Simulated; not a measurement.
# Field-gradient calculation of Cs$_{2}$LiFeC$_{6}$N$_{6}$ (part 1 of 2)

Cs$_{2}$LiFeC$_{6}$N$_{6}$ (Fm-3m, 16 atoms in the cell), computed with DFT, PBE, plane-wave PAW, default files, scalar-relativistic, frozen cores, spin-polarised.

The structure derives from a Materials Project entry. Figures and captions count atoms from 1; the log counts them from 0 in places.

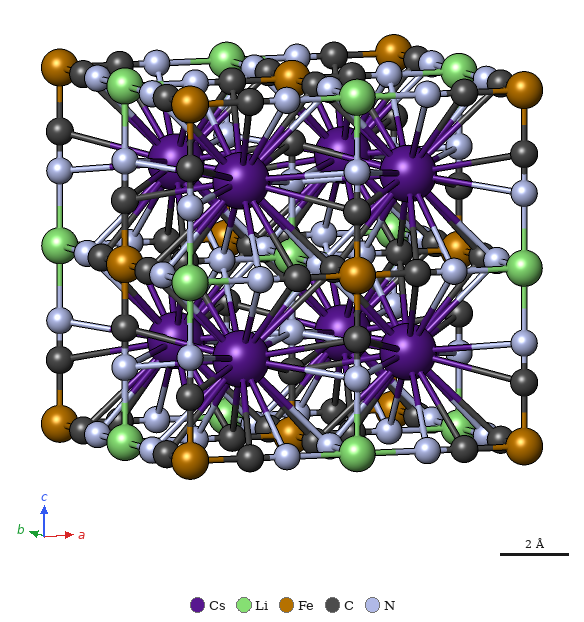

The input geometry (ball-and-stick view of the cell 4 times as large as that of the calculation, set on its symmetry axes, seen slightly off an axis).

## Input
```yaml
crystal:
  lattice:
    - [0.0, 5.321568, 5.321568]
    - [5.321568, 0.0, 5.321568]
    - [5.321568, 5.321568, 0.0]
  atoms:
    - { symbol: Cs, position: [0.25, 0.25, 0.25] }
    - { symbol: Cs, position: [0.75, 0.75, 0.75] }
    - { symbol: Li, position: [0.5, 0.5, 0.5] }
    - { symbol: Fe, position: [0.0, 0.0, 0.0], spin: 3.0 }
    - { symbol: C, position: [0.179272, 0.820728, 0.179272] }
    - { symbol: C, position: [0.820728, 0.179272, 0.820728] }
    - { symbol: C, position: [0.820728, 0.820728, 0.179272] }
    - { symbol: C, position: [0.179272, 0.179272, 0.820728] }
    - { symbol: C, position: [0.179272, 0.820728, 0.820728] }
    - { symbol: C, position: [0.820728, 0.179272, 0.179272] }
    - { symbol: "N", position: [0.289903, 0.710097, 0.289903] }
    - { symbol: "N", position: [0.710097, 0.710097, 0.289903] }
    - { symbol: "N", position: [0.710097, 0.289903, 0.710097] }
    - { symbol: "N", position: [0.289903, 0.289903, 0.710097] }
    - { symbol: "N", position: [0.289903, 0.710097, 0.710097] }
    - { symbol: "N", position: [0.710097, 0.289903, 0.289903] }
magnetization:
  spin_polarized: true
kpoints:
  mp_grid: { grid: [6, 6, 6] }
scf:
  occupations: { method: fermi_dirac, width: 0.05 }
hamiltonian:
  xc: pbe
  pseudopotentials: { kind: paw, frozen_core: stored }
output:
  forces: true
  stress: true
  populations: true
  efg:
    quadrupole_moments_barn: { Cs: -0.00343, Li: -0.0401, Fe: 0.16, "N": 0.02044 }
```

Command:
```bash
dft run input.yaml --threads 1 --pin off --max-ram 3072MiB --backend cpu --events-out ev --progress --plain --runs-dir out
```

## Log
```
Cs: output.efg is read without spin–orbit coupling, which moves field gradients at and beside such atoms by some per cent and up to a factor of two; PAW files take it under magnetization.noncollinear and magnetization.spin_orbit
Engine: dft, x86_64-unknown-linux-gnu
Pseudopotentials: kind: paw
Pseudopotential: Cs, paw, valence charge 9, recommended cutoff 420 eV (normal), Cs.paw
Pseudopotential: Li, paw, valence charge 3, recommended cutoff 420 eV (normal), Li.paw
Pseudopotential: Fe, paw, valence charge 16, recommended cutoff 420 eV (normal), Fe.paw
Pseudopotential: C, paw, valence charge 4, recommended cutoff 420 eV (normal), C.paw
Pseudopotential: N, paw, valence charge 5, recommended cutoff 420 eV (normal), N.paw
Functional definition: PBE
  parameter kappa = 0.804
  parameter beta = 0.06672455060314922
  exchange = pbe_x(kappa = kappa, mu = beta*pi^2/3)
  correlation = pbe_c(beta = beta)
Crystal: 16 atoms, lattice volume = 301.404 Å³
Basis set: ecut = 420 eV, 5961 PW (Γ), exchange–correlation on 108×108×108 points (8 copies of the dense FFT grid, shifted against one another)
Bands: 63, of which v1, the nominal top of the filled ones, is band 46 counted from 1 (45 counted from 0)
Symmetry: 48 space group operations
Space group: Fm-3m (ITA 225), of the structure as read, at distance tolerance 6.7e-5 Å
Magnetic group: BNS 225.116 (UNI 1618), of the structure as read, at distance tolerance 6.7e-5 Å
k-points: 16 of 216
Non-local potential: Cs, projectors of the file, l = 0: 3, l = 1: 2, l = 2: 2, l = 3: 2
Non-local potential: Li, projectors of the file, l = 0: 3, l = 1: 2, l = 2: 1
Non-local potential: Fe, projectors of the file, l = 0: 3, l = 1: 2, l = 2: 3, l = 3: 1
Non-local potential: C, projectors of the file, l = 0: 2, l = 1: 2, l = 2: 1
Non-local potential: N, projectors of the file, l = 0: 2, l = 1: 2, l = 2: 1
PAW form: soft (Blöchl's): semilocal exchange-correlation on the pseudo side does not see the compensation charge
PAW one-centre angular grid: Cs, 194 points (default); XC on 64 Gauss nodes
PAW one-centre angular grid: Li, 110 points (default); XC on 64 Gauss nodes
PAW one-centre angular grid: Fe, 590 points (default); XC on 64 Gauss nodes
PAW one-centre angular grid: C, 110 points (default); XC on 64 Gauss nodes
PAW one-centre angular grid: N, 110 points (default); XC on 64 Gauss nodes
Initial density: superposition of atomic densities (chi_scale 0.1, normalization cell, long waves kept (reshape's long-wave potential 0.02 eV rms))
Starting moments: Σ|m| = 3 μB on 1 of 16 sites
Initial wavefunctions: pseudopotential atomic-orbital guess
Functional: x = pbe(κ = 0.804, μ = 0.2195149727645171), c = pbe(β = 0.06672455060314922)
SCF iter   1: F=—  HF=-19843.529290 eV  |F-HF|=—  |Δ(HF+E_count)|=         —  Δρ=6.04e-2 (↑6.04e-2 ↓5.65e-2)  dr2=1.78e1  dr2_m=4.65e0  M=1.000 μB ∫|m|=1.318 μB  β_m=0.30  ethr=3.10e-3  ⟨swp⟩=6.1  Hψ=8560  notcnv=0  defer=45
Mixer restart at iter 1: flushing history
preconditioner: auto → Kerker (q_TF=auto, 2.235 Å⁻¹)  [metal: Δε(μ)=0.009 eV  Ē_g=11.813 eV  σ=0.050 eV  W_gap=0.04  n_scr=58 (ndim 8)  ℏωp=18.8 eV  f_vac=0.008  D(μ)=10.56/eV (n_scr^D=64)]
spin=Collinear: Kerker preconditioning applied to the charge; magnetization (m = ρ↑ − ρ↓) channel mixes plain (no charge-response kernel on spin).
SCF iter   2: F=—  HF=-19840.726499 eV  |F-HF|=—  |Δ(HF+E_count)|=    2.80e0  Δρ=4.29e-2 (↑3.82e-2 ↓4.29e-2)  dr2=9.17e0  dr2_m=2.37e0  M=1.000 μB ∫|m|=1.319 μB  β_m=0.62  ethr=3.10e-3  ⟨swp⟩=3.0  Hψ=3796  notcnv=0  defer=326
SCF iter   3: F=—  HF=-19839.145387 eV  |F-HF|=—  |Δ(HF+E_count)|=    1.58e0  Δρ=1.95e-2 (↑1.95e-2 ↓1.12e-2)  dr2=2.12e0  dr2_m=8.60e-2  M=1.000 μB ∫|m|=1.276 μB  β_m=0.55  ethr=3.10e-3  ⟨swp⟩=4.3  Hψ=3991  notcnv=0  defer=331
SCF iter   4: F=—  HF=-19838.583298 eV  |F-HF|=—  |Δ(HF+E_count)|=   5.62e-1  Δρ=4.14e-3 (↑4.14e-3 ↓4.09e-3)  dr2=5.42e-1  dr2_m=3.45e-4  M=1.000 μB ∫|m|=1.281 μB  β_m=0.65  ethr=2.33e-3  ⟨swp⟩=2.8  Hψ=4112  notcnv=0  defer=294
SCF iter   5: F=—  HF=-19838.526283 eV  |F-HF|=—  |Δ(HF+E_count)|=   5.70e-2  Δρ=4.98e-3 (↑4.04e-3 ↓4.98e-3)  dr2=1.94e-1  dr2_m=1.64e-3  M=1.000 μB ∫|m|=1.289 μB  β_m=0.62  ethr=5.96e-4  ⟨swp⟩=3.0  Hψ=3659  notcnv=0  defer=290
SCF iter   6: F=—  HF=-19838.567130 eV  |F-HF|=—  |Δ(HF+E_count)|=   4.08e-2  Δρ=2.47e-3 (↑1.38e-3 ↓2.47e-3)  dr2=5.22e-2  dr2_m=1.17e-3  M=1.000 μB ∫|m|=1.297 μB  β_m=0.81  ethr=2.13e-4  ⟨swp⟩=2.3  Hψ=3383  notcnv=0  defer=290
SCF iter   7: F=—  HF=-19838.592427 eV  |F-HF|=—  |Δ(HF+E_count)|=   2.53e-2  Δρ=6.50e-4 (↑5.40e-4 ↓6.50e-4)  dr2=5.55e-3  dr2_m=2.14e-5  M=1.000 μB ∫|m|=1.306 μB  β_m=0.90  ethr=5.74e-5  ⟨swp⟩=2.0  Hψ=3661  notcnv=0  defer=290
SCF iter   8: F=—  HF=-19838.596150 eV  |F-HF|=—  |Δ(HF+E_count)|=   3.72e-3  Δρ=6.07e-4 (↑5.75e-4 ↓6.07e-4)  dr2=4.87e-3  dr2_m=1.69e-6  M=1.000 μB ∫|m|=1.305 μB  β_m=0.95  ethr=6.10e-6  ⟨swp⟩=1.9  Hψ=2784  notcnv=0  defer=290
SCF iter   9: F=—  HF=-19838.596706 eV  |F-HF|=—  |Δ(HF+E_count)|=   5.56e-4  Δρ=1.82e-4 (↑1.71e-4 ↓1.82e-4)  dr2=5.31e-4  dr2_m=1.87e-7  M=1.000 μB ∫|m|=1.304 μB  β_m=0.98  ethr=5.35e-6  ⟨swp⟩=2.0  Hψ=3266  notcnv=0  defer=290
SCF iter  10: F=—  HF=-19838.596698 eV  |F-HF|=—  |Δ(HF+E_count)|=   7.85e-6  Δρ=5.90e-5 (↑5.86e-5 ↓5.90e-5)  dr2=8.17e-5  dr2_m=2.00e-8  M=1.000 μB ∫|m|=1.304 μB  β_m=0.99  ethr=5.84e-7  ⟨swp⟩=2.3  Hψ=3053  notcnv=0  defer=290
SCF iter  11: F=—  HF=-19838.596643 eV  |F-HF|=—  |Δ(HF+E_count)|=   5.54e-5  Δρ=3.70e-5 (↑3.70e-5 ↓3.29e-5)  dr2=1.67e-5  dr2_m=1.46e-8  M=1.000 μB ∫|m|=1.304 μB  β_m=0.99  ethr=8.98e-8  ⟨swp⟩=2.0  Hψ=3037  notcnv=0  defer=290
SCF iter  12: F=—  HF=-19838.596643 eV  |F-HF|=—  |Δ(HF+E_count)|=   5.64e-7  Δρ=8.11e-6 (↑7.69e-6 ↓8.11e-6)  dr2=1.29e-6  dr2_m=5.61e-10  M=1.000 μB ∫|m|=1.304 μB  β_m=1.00  ethr=1.83e-8  ⟨swp⟩=3.0  Hψ=3441  notcnv=0  defer=290
SCF iter  13: F=—  HF=-19838.596644 eV  |F-HF|=—  |Δ(HF+E_count)|=   9.17e-7  Δρ=3.33e-6 (↑3.33e-6 ↓3.22e-6)  dr2=2.12e-7  dr2_m=2.67e-11  M=1.000 μB ∫|m|=1.304 μB  β_m=1.00  ethr=1.42e-9  ⟨swp⟩=2.0  Hψ=3034  notcnv=0  defer=290
SCF iter  14: F=-19838.596644 eV  HF=-19838.596644 eV  |F-HF|=4.05e-8  |Δ(HF+E_count)|=   4.26e-8  Δρ=2.15e-6 (↑1.70e-6 ↓2.15e-6)  dr2=5.36e-8  dr2_m=2.35e-10  M=1.000 μB ∫|m|=1.304 μB  ethr=1.10e-10  ⟨swp⟩=13.8  Hψ=11381  notcnv=0
SCF 1 converged in 14 iterations: F = -19838.596644 eV  dr2 = 5.36e-8
  greatest PAW one-centre occupation: 1.001 electrons in one spin orbital (limit 2), on the Fe atom at site 3 (counted from 0), in its partial waves of l = 0
```

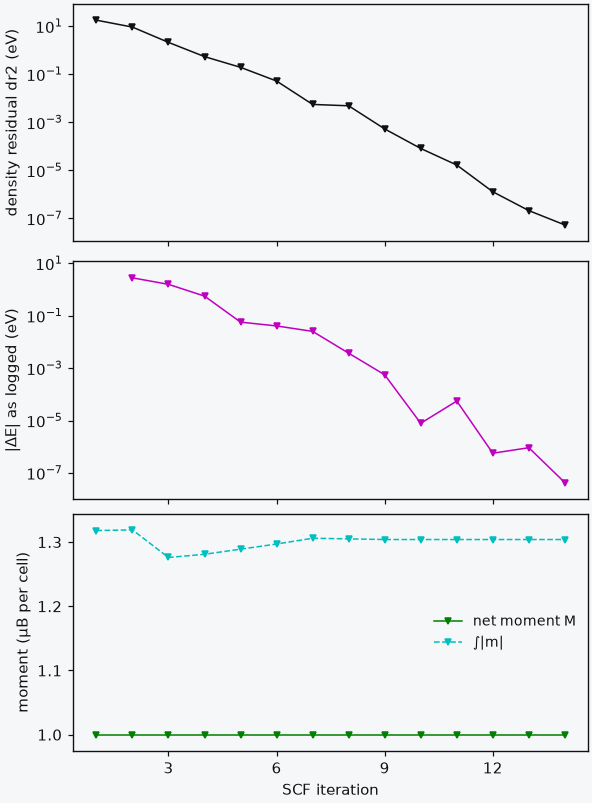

Convergence of the self-consistent field: density residual dr2, size of the energy change and magnetic moment against the SCF iteration. The residual falls at every step. The net moment stays at 1.0 μB per cell.

```
SCF converged after 14 iterations
Magnetization: 1.0000 μB (46.0000 up, 45.0000 down)
Absolute magnetization: 1.3045 μB (∫|ρ↑−ρ↓|, with the PAW one-centre terms)
Spin contamination: 0.0139 ħ² per cell (⟨S²⟩ above its minimum at these occupations)
Per-site moments (μB) at R_I (Å): [(0.00034009395992096566, 1.562057883454012), (0.0003400939599209107, 1.5620578834540115), (-0.0006512520371713835, 0.9223875144791999), (0.8053781940455439, 0.7870567142591997), (-0.007346845265462491, 0.48570257126160027), (-0.0073468452654624926, 0.48570257126160044), (-0.007346845265462483, 0.48570257126160044), (-0.007346845265462505, 0.48570257126160027), (-0.0073468452654624865, 0.48570257126160044), (-0.007346845265462509, 0.48570257126160027), (0.012787886620000488, 0.48570257126160027), (0.012787886620000457, 0.48570257126160044), (0.012787886620000459, 0.48570257126160044), (0.012787886620000494, 0.48570257126160027), (0.012787886620000485, 0.48570257126160044), (0.012787886620000475, 0.48570257126160027)]
Free energy (F): -19838.596644 eV
Harris-Foulkes:  -19838.596644 eV  (|F-HF|=4.05e-8)
Internal energy: -19838.521985 eV  (E = F + TS)
E sigma→0 (E₀):  -19838.559315 eV
Entropy (-TS):   -0.074659 eV (-4.666 meV/atom)
Fermi energy:    2.205501 eV
--- Per-component energies (eV) ---
  E_band       = -912.270654
  E_kinetic    = 1942.597711
  E_local      = -8475.425751  (includes V_loc(G=0)·N_el)
  E_nonlocal   = 686.051022
  E_hartree    = 3320.559982
  E_xc         = -1112.721212
  E_vxc        = -1214.241052  (∫ρ·V_xc dr)
  E_paw        = -12870.306782  (= ΣΔE_a)
  E_vpaw       = -492.359523  (= ΣTr[D̂ρ^β])
  E_aug_tail   = 0.001485  (compensation charges beyond the density's cutoff)
  E_ewald      = -3329.278439
  E_smearing   = -0.074659  (= −TS)
  E_closure    = -0.000000  (closes the sum)
  Σ components = -19838.596644   (vs F -19838.596644, Δ=0.00e0)
--- Forces (eV/Å), atoms counted from 1 ---
  atom   1  Cs     0.00000000    -0.00000000     0.00000000
  atom   2  Cs     0.00000000    -0.00000000     0.00000000
  atom   3  Li     0.00000000     0.00000000    -0.00000000
  atom   4  Fe     0.00000000    -0.00000000     0.00000000
  atom   5  C     -0.00000000     0.37847518     0.00000000
  atom   6  C      0.00000000    -0.37847518    -0.00000000
  atom   7  C     -0.00000000    -0.00000000    -0.37847518
  atom   8  C     -0.00000000     0.00000000     0.37847518
  atom   9  C     -0.37847518    -0.00000000     0.00000000
  atom  10  C      0.37847518     0.00000000    -0.00000000
  atom  11  N      0.00000000    -0.40158716     0.00000000
  atom  12  N     -0.00000000    -0.00000000     0.40158716
  atom  13  N     -0.00000000     0.40158716     0.00000000
  atom  14  N      0.00000000    -0.00000000    -0.40158716
  atom  15  N      0.40158716     0.00000000     0.00000000
  atom  16  N     -0.40158716    -0.00000000     0.00000000
  max |Σ_I F_I| component: 2.25e-16 eV/Å
--- Stress (GPa, compression-positive) ---
       -0.492152      -0.000000       0.000000
       -0.000000      -0.492152       0.000000
        0.000000      -0.000000      -0.492152
  P = ⅓ Tr σ = -0.4922 GPa (-4.922 kbar)
```

The run behind this (16 atoms in its input) took 45 s (wall time) on one thread of Intel Xeon 6975P-C (Granite Rapids), with a peak memory of 0.96 GiB. The host was shared, so the time is rough. The program was a development build.
